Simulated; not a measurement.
**SiH4 (singlet): one geometry, many settings at distance Si1–H5 = 2.403 Å**

What do other methods and options give for SiH4 (singlet) at this geometry, and how long do they take?

Method: the settings change from run to run; program: unnamed code, Gaussian basis.

22 further runs of the same task are left out: 18 that didn't finish, 4 set aside as unsound or not needed.

## 1. The system

The geometry derives from a PBE0/def2-TZVP stationary point (not a proven minimum). One bond is set to the value named and the two fragments are kept rigid.

5 atoms, charge 0, spin multiplicity 1.

Atoms are counted from 1 here; the program's logs count them from 0.

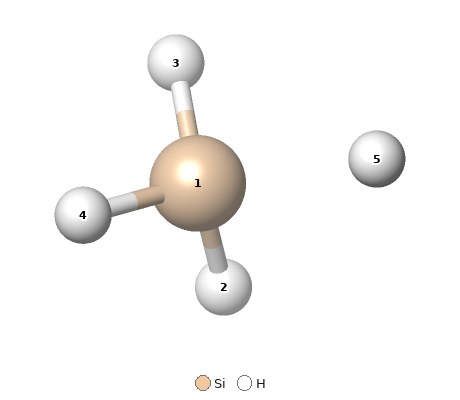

The geometry (silicon light orange, hydrogen white); atoms are numbered from 1 in the order of the file.

## 2. CASCI(6,5)/6-31G

Contents of in.yaml:

```yaml
crystal:
  periodic: [false, false, false]
  atoms:
    - {symbol: Si, position_ang: [-0.016665, 0.016693, 0.016562]}
    - {symbol: H, position_ang: [0.839185, 0.875438, 0.873393]}
    - {symbol: H, position_ang: [-0.876217, -0.837731, 0.874008]}
    - {symbol: H, position_ang: [-0.871395, 0.872228, -0.844587]}
    - {symbol: H, position_ang: [1.372793, -1.375071, -1.364310]}
basis:
  gaussian: {orbitals: 6-31G}
correlation: {active_space: {window: {electrons: 6, orbitals: 5}, fixed_orbitals: true, states: [{multiplicity: 1, weights: [1, 1, 0.5]}, {multiplicity: 3, weights: [1]}], root: 0}}
```

Launch:

```bash
> dft run in.yaml --threads 1 --pin off --events-out ev --progress --plain --max-ram 2393MiB
```

The log of the run:

```text
Functional definition: HF
  name "HF"
  cite "Fock, Z. Phys. 61, 126 (1930) doi:10.1007/BF01340294"
  parent pbe
  exchange = exact_x
  correlation = 0
461 factors; integrals over basis functions are off by at most 4.1e-8 eV
mean field evaluation 1: about -7920.2176 eV, gradient 7.6e0 eV
mean field evaluation 2: about -7920.2168 eV, gradient 7.6e0 eV
mean field evaluation 4: about -7920.5543 eV, gradient 4.2e-1 eV
mean field evaluation 8: about -7920.5553 eV, gradient 7.6e-7 eV
mean field -7920.55526351 eV, -291.0750371888 hartree, gradient 7.9e-7 eV, S^2 0.000000; 0 other end points of the search recorded, 0 dependent functions left out
reference -7920.55526351 eV, -291.0750371888 hartree; 9, 9 occupied and 12, 12 virtual orbitals, 461 factors
state -7921.32968988 eV, -291.1034968331 hartree
state -7913.58939323 eV, -290.8190461777 hartree
state -7913.47221802 eV, -290.8147400682 hartree
state -7918.61980506 eV, -291.0039104028 hartree
WARN: the results are in doubt because the space or a class takes a part of the degenerate orbitals at 4.4041 eV
Total energy: -7921.32968988 eV, -291.1034968331 hartree
In doubt: the space or a class takes a part of the degenerate orbitals at 4.4041 eV
```

Wall time 0.15 s (1 thread of Arm Neoverse V1, shared host).

From the report: 52 determinants; active occupations (of the averaged states) 2.00, 1.87, 1.35, 0.77, 0.02. The program marks this result as in doubt; its last lines say why.

## 3. NEVPT4(SD)(4,3)/6-31G

Edit in.yaml of step 2 so:

```diff
@@ -10,2 +10,2 @@
   gaussian: {orbitals: 6-31G}
-correlation: {active_space: {window: {electrons: 6, orbitals: 5}, fixed_orbitals: true, states: [{multiplicity: 1, weights: [1, 1, 0.5]}, {multiplicity: 3, weights: [1]}], root: 0}}
+correlation: {method: fic_nevpt4_sd, electrons: outside_noble_gas, active_space: {window: {electrons: 4, orbitals: 3}}}
```

Same command.

The log of the run:

```text
Functional definition: HF
  name "HF"
  cite "Fock, Z. Phys. 61, 126 (1930) doi:10.1007/BF01340294"
  parent pbe
  exchange = exact_x
  correlation = 0
268 factors; integrals over basis functions are off by at most 1.9e-4 eV
mean field evaluation 1: about -7920.2176 eV, gradient 7.6e0 eV
mean field evaluation 2: about -7920.2168 eV, gradient 7.6e0 eV
mean field evaluation 4: about -7920.5542 eV, gradient 4.2e-1 eV
mean field evaluation 8: about -7920.5552 eV, gradient 6.9e-7 eV
mean field -7920.55516233 eV, -291.0750334706 hartree, gradient 7.4e-7 eV, S^2 0.000000; 0 other end points of the search recorded, 0 dependent functions left out; unrestricted orbitals would lower it
reference -7920.55516233 eV, -291.0750334706 hartree; 9, 9 occupied and 12, 12 virtual orbitals, 268 factors
state -7921.65306890 eV, -291.1153807928 hartree
state -7921.65306890 eV, -291.1153807928 hartree; corrected -7923.50037287 eV, -291.1832679616 hartree
Total energy: -7923.50037287 eV, -291.1832679616 hartree
```

Wall time 0.31 s (1 thread of Arm Neoverse V1, shared host).

From the report: 9 determinants; active occupations 2.00, 1.83, 0.17.

## 4. CCSDT on UHF/6-31G*

Edit in.yaml of step 3 so:

```diff
@@ -9,3 +9,7 @@
 basis:
-  gaussian: {orbitals: 6-31G}
-correlation: {method: fic_nevpt4_sd, electrons: outside_noble_gas, active_space: {window: {electrons: 4, orbitals: 3}}}
+  gaussian: {orbitals: "6-31G*"}
+magnetization: {spin_polarized: true, initial_magnetization: 0}
+correlation: {method: ccsdt, electrons: outside_noble_gas}
+accuracy: high
+scf: {lower_state_search: off}
+output: {forces: true}
```

The command is unchanged.

The log of the run:

```text
Functional definition: HF
  name "HF"
  cite "Fock, Z. Phys. 61, 126 (1930) doi:10.1007/BF01340294"
  parent pbe
  exchange = exact_x
  correlation = 0
these checks for a lower state are left out or cut short: starts, cluster_reference, orbital_swaps, neighbouring_geometries, increment
550 factors; integrals over basis functions are off by at most 3.9e-9 eV
mean field evaluation 1: about -7921.1997 eV, gradient 6.4e0 eV
mean field evaluation 2: about -7921.2210 eV, gradient 6.5e0 eV
mean field evaluation 4: about -7921.7087 eV, gradient 3.7e-1 eV
mean field evaluation 8: about -7921.7101 eV, gradient 3.8e-5 eV
mean field evaluation 16: about -7921.6994 eV, gradient 2.9e0 eV
mean field -7921.97362730 eV, -291.1271610968 hartree, gradient 2.9e-8 eV, S^2 0.492257; 1 other end points of the search recorded, 0 dependent functions left out
5 core orbitals not correlated: weight in the atoms' cores, before any rotation towards them, 1.000 or more for the frozen orbitals, at most 0.000 for the correlated occupied ones
reference -7921.97362730 eV, -291.1271610968 hartree; 4, 4 occupied and 18, 18 virtual orbitals, 550 factors
second order -2.05829615 eV of doubles, -0.00000000 eV of singles
cycle   1  -2.53733621 eV  change   -4.8e-1 eV  update   7.3e-2
cycle   2  -2.87180212 eV  change   -3.3e-1 eV  update   5.0e-2
cycle   3  -3.01421066 eV  change   -1.4e-1 eV  update   4.0e-2
cycle   4  -3.27366490 eV  change   -2.6e-1 eV  update   3.2e-2
cycle   5  -3.30635065 eV  change   -3.3e-2 eV  update   1.6e-2
cycle   6  -3.36130368 eV  change   -5.5e-2 eV  update   6.4e-3
cycle   7  -3.35095312 eV  change    1.0e-2 eV  update   2.8e-3
cycle   8  -3.35159627 eV  change   -6.4e-4 eV  update   5.0e-4
cycle   9  -3.35127434 eV  change    3.2e-4 eV  update   1.8e-4
cycle  10  -3.35128715 eV  change   -1.3e-5 eV  update   7.0e-5
cycle  11  -3.35136751 eV  change   -8.0e-5 eV  update   3.0e-5
cycle  12  -3.35137040 eV  change   -2.9e-6 eV  update   1.2e-5
cycle  13  -3.35135643 eV  change    1.4e-5 eV  update   4.0e-6
cycle  14  -3.35135429 eV  change    2.1e-6 eV  update   1.5e-6
cycle  15  -3.35135607 eV  change   -1.8e-6 eV  update   6.5e-7
cycle  16  -3.35135698 eV  change   -9.0e-7 eV  update   2.5e-7
cycle  17  -3.35135680 eV  change    1.7e-7 eV  update   1.3e-7
cycle  18  -3.35135643 eV  change    3.7e-7 eV  update   1.2e-7
cycle  19  -3.35135640 eV  change    3.2e-8 eV  update   7.7e-8
cycle  20  -3.35135619 eV  change    2.1e-7 eV  update   5.7e-8
cycle  21  -3.35135604 eV  change    1.5e-7 eV  update   3.1e-8
cycle  22  -3.35135599 eV  change    5.0e-8 eV  update   1.5e-8
cycle  23  -3.35135597 eV  change    2.3e-8 eV  update   8.1e-9
cycle  24  -3.35135594 eV  change    2.4e-8 eV  update   5.2e-9
cycle  25  -3.35135593 eV  change    1.7e-8 eV  update   2.7e-9
cycle  26  -3.35135592 eV  change    2.2e-9 eV  update  8.2e-10
cycle  27  -3.35135592 eV  change   6.6e-10 eV  update  2.8e-10
the calculation of the forces begins
Total energy: -7925.32498323 eV, -291.2503211554 hartree
Atom 0 at    -0.016665     0.016693     0.016562 Å, force     1.139470    -1.141361    -1.132418 eV/Å
Atom 1 at     0.839185     0.875438     0.873393 Å, force     0.197222    -0.025419    -0.024738 eV/Å
Atom 2 at    -0.876217    -0.837731     0.874008 Å, force     0.025153    -0.197264    -0.024676 eV/Å
Atom 3 at    -0.871395     0.872228    -0.844587 Å, force     0.025631    -0.025735    -0.197071 eV/Å
Atom 4 at     1.372793    -1.375071    -1.364310 Å, force    -1.387476     1.389779     1.378903 eV/Å
Dipole moment:    -0.108905     0.109085     0.108231 e Å
Checks for a lower state left out: starts, cluster_reference, orbital_swaps, neighbouring_geometries, increment
```

Wall time 8.5 s (1 thread of Arm Neoverse V1, shared host).

From the report: ⟨S²⟩ of the determinant 0.492 (pure singlet: 0.00); correlation -3.3514 eV; T1 0.098; largest double amplitude 0.32.

## 5. NEVPT2(4,9)/6-31G

Edit in.yaml of step 4 so:

```diff
@@ -9,7 +9,4 @@
 basis:
-  gaussian: {orbitals: "6-31G*"}
-magnetization: {spin_polarized: true, initial_magnetization: 0}
-correlation: {method: ccsdt, electrons: outside_noble_gas}
-accuracy: high
-scf: {lower_state_search: off}
+  gaussian: {orbitals: 6-31G}
+correlation: {method: sc_nevpt2, electrons: outside_noble_gas, active_space: {window: {electrons: 4, orbitals: 9}, states: [{multiplicity: 1, weights: [1, 1]}]}}
 output: {forces: true}
```

Launched as before.

The log of the run:

```text
Functional definition: HF
  name "HF"
  cite "Fock, Z. Phys. 61, 126 (1930) doi:10.1007/BF01340294"
  parent pbe
  exchange = exact_x
  correlation = 0
461 factors; integrals over basis functions are off by at most 4.1e-8 eV
mean field evaluation 1: about -7920.2176 eV, gradient 7.6e0 eV
mean field evaluation 2: about -7920.2168 eV, gradient 7.6e0 eV
mean field evaluation 4: about -7920.5543 eV, gradient 4.2e-1 eV
mean field evaluation 8: about -7920.5553 eV, gradient 7.6e-7 eV
mean field -7920.55526351 eV, -291.0750371888 hartree, gradient 7.9e-7 eV, S^2 0.000000; 0 other end points of the search recorded, 0 dependent functions left out; unrestricted orbitals would lower it
reference -7920.55526351 eV, -291.0750371888 hartree; 9, 9 occupied and 12, 12 virtual orbitals, 461 factors
state -7922.20512669 eV, -291.1356685423 hartree
state -7914.68481404 eV, -290.8593021499 hartree
state -7922.20512669 eV, -291.1356685423 hartree; corrected -7923.15105500 eV, -291.1704307667 hartree
state -7914.68481404 eV, -290.8593021499 hartree; corrected -7915.66648788 eV, -290.8953779980 hartree
the calculation of the forces begins
Total energy: -7919.40877144 eV, -291.0329043823 hartree
Atom 0 at    -0.016665     0.016693     0.016562 Å, force    -0.552798     0.553841     0.897681 eV/Å
Atom 1 at     0.839185     0.875438     0.873393 Å, force     0.520821    -0.315656    -0.239052 eV/Å
Atom 2 at    -0.876217    -0.837731     0.874008 Å, force     0.314892    -0.521317    -0.238978 eV/Å
Atom 3 at    -0.871395     0.872228    -0.844587 Å, force    -0.203956     0.203969    -0.705464 eV/Å
Atom 4 at     1.372793    -1.375071    -1.364310 Å, force    -0.078959     0.079164     0.285812 eV/Å
Dipole moment:    -0.318768     0.319294     0.308563 e Å
```

It took 8.5 s on 1 thread of Arm Neoverse V1, shared host.

From the report: 848 determinants; active occupations (of the averaged states) 1.96, 1.47, 0.52, 0.02, 0.01, 0.00, 0.00, 0.00, 0.00.

## 6. CCSDT(Q)/B on UHF/cc-pVDZ

Edit in.yaml of step 5 so:

```diff
@@ -9,4 +9,6 @@
 basis:
-  gaussian: {orbitals: 6-31G}
-correlation: {method: sc_nevpt2, electrons: outside_noble_gas, active_space: {window: {electrons: 4, orbitals: 9}, states: [{multiplicity: 1, weights: [1, 1]}]}}
+  gaussian: {orbitals: cc-pVDZ}
+magnetization: {spin_polarized: true, initial_magnetization: 0}
+correlation: {method: ccsdt_q_b, electrons: outside_noble_gas}
+scf: {lower_state_search: off}
 output: {forces: true}
```

The command is unchanged.

The log of the run:

```text
Functional definition: HF
  name "HF"
  cite "Fock, Z. Phys. 61, 126 (1930) doi:10.1007/BF01340294"
  parent pbe
  exchange = exact_x
  correlation = 0
these checks for a lower state are left out or cut short: starts, cluster_reference, orbital_swaps, neighbouring_geometries, increment
704 factors; integrals over basis functions are off by at most 2.0e-7 eV
mean field evaluation 1: about -7921.7159 eV, gradient 6.7e0 eV
mean field evaluation 2: about -7921.7292 eV, gradient 6.8e0 eV
mean field evaluation 4: about -7922.2776 eV, gradient 3.8e-1 eV
mean field evaluation 8: about -7922.2786 eV, gradient 1.2e-4 eV
mean field evaluation 16: about -7922.5292 eV, gradient 3.8e-2 eV
mean field -7922.52930764 eV, -291.1475819726 hartree, gradient 5.2e-6 eV, S^2 0.487121; 1 other end points of the search recorded, 0 dependent functions left out
5 core orbitals not correlated: weight in the atoms' cores, before any rotation towards them, 1.000 or more for the frozen orbitals, at most 0.000 for the correlated occupied ones
reference -7922.52930764 eV, -291.1475819726 hartree; 4, 4 occupied and 29, 29 virtual orbitals, 704 factors
second order -2.84717461 eV of doubles, -0.00000000 eV of singles
cycle   1  -3.44627209 eV  change   -6.0e-1 eV  update   7.5e-2
cycle   2  -3.81291828 eV  change   -3.7e-1 eV  update   5.0e-2
cycle   3  -3.94351665 eV  change   -1.3e-1 eV  update   4.0e-2
cycle   4  -4.21953080 eV  change   -2.8e-1 eV  update   3.2e-2
cycle   5  -4.22359046 eV  change   -4.1e-3 eV  update   1.6e-2
cycle   6  -4.28259696 eV  change   -5.9e-2 eV  update   6.7e-3
cycle   7  -4.28035481 eV  change    2.2e-3 eV  update   2.8e-3
cycle   8  -4.27558715 eV  change    4.8e-3 eV  update   7.4e-4
cycle   9  -4.27595036 eV  change   -3.6e-4 eV  update   2.1e-4
cycle  10  -4.27584588 eV  change    1.0e-4 eV  update   8.0e-5
cycle  11  -4.27592897 eV  change   -8.3e-5 eV  update   3.0e-5
cycle  12  -4.27594510 eV  change   -1.6e-5 eV  update   1.0e-5
cycle  13  -4.27593110 eV  change    1.4e-5 eV  update   4.8e-6
cycle  14  -4.27592784 eV  change    3.3e-6 eV  update   1.9e-6
cycle  15  -4.27592878 eV  change   -9.4e-7 eV  update   7.5e-7
cycle  16  -4.27592922 eV  change   -4.4e-7 eV  update   3.0e-7
perturbative correction -0.00478166 eV, -0.0001757227 hartree
the calculation of the forces begins
Total energy: -7926.81001852 eV, -291.3048951959 hartree
Atom 0 at    -0.016665     0.016693     0.016562 Å, force     1.225857    -1.227891    -1.218270 eV/Å
Atom 1 at     0.839185     0.875438     0.873393 Å, force     0.203351    -0.032551    -0.031817 eV/Å
Atom 2 at    -0.876217    -0.837731     0.874008 Å, force     0.032275    -0.203405    -0.031756 eV/Å
Atom 3 at    -0.871395     0.872228    -0.844587 Å, force     0.032750    -0.032866    -0.203156 eV/Å
Atom 4 at     1.372793    -1.375071    -1.364310 Å, force    -1.494232     1.496712     1.484999 eV/Å
Dipole moment:    -0.116008     0.116201     0.115291 e Å
Checks for a lower state left out: starts, cluster_reference, orbital_swaps, neighbouring_geometries, increment
```

Wall time 63 s (1 thread of Arm Neoverse V1, shared host); peak memory 0.79 GiB.

From the report: ⟨S²⟩ of the determinant 0.487 (pure singlet: 0.00); correlation -4.2807 eV; T1 0.099; largest double amplitude 0.30.

## 7. All runs side by side

Where basis and cores are those of an earlier FCI/6-31G run (-7923.5738 eV), and the state is the same kind, the miss against it is given. † marks a result that the program doubts.

| level | correlated | functions | energy (eV) | from FCI (meV) | time |
| --- | --- | --- | --- | --- | --- |
| CASCI(6,5)/6-31G (lowest root of an average) † |  | 21 | -7921.3297 |  | 0.15 s |
| NEVPT4(SD)(4,3)/6-31G | outside noble gas | 21 | -7923.5004 | 73.4 | 0.31 s |
| CCSDT on UHF/6-31G* | outside noble gas | 27 | -7925.3250 |  | 8.5 s |
| NEVPT2(4,9)/6-31G (mean of several states) | outside noble gas | 21 | -7919.4088 |  | 8.5 s |
| CCSDT(Q)/B on UHF/cc-pVDZ | outside noble gas | 38 | -7926.8100 |  | 63 s |

## 8. Outcome

| quantity | value |
| --- | --- |
| runs | 5 |
| quickest | CASCI(6,5)/6-31G (lowest root of an average) †, 0.15 s |
| slowest | CCSDT(Q)/B on UHF/cc-pVDZ, 63 s |

In words: Total energies in different bases, with other cores or another treatment of relativity can't be set against each other. CCSDT(Q)/B on UHF/cc-pVDZ took 417 times as long as CASCI(6,5)/6-31G (lowest root of an average) †; the jobs differ in more than the method.
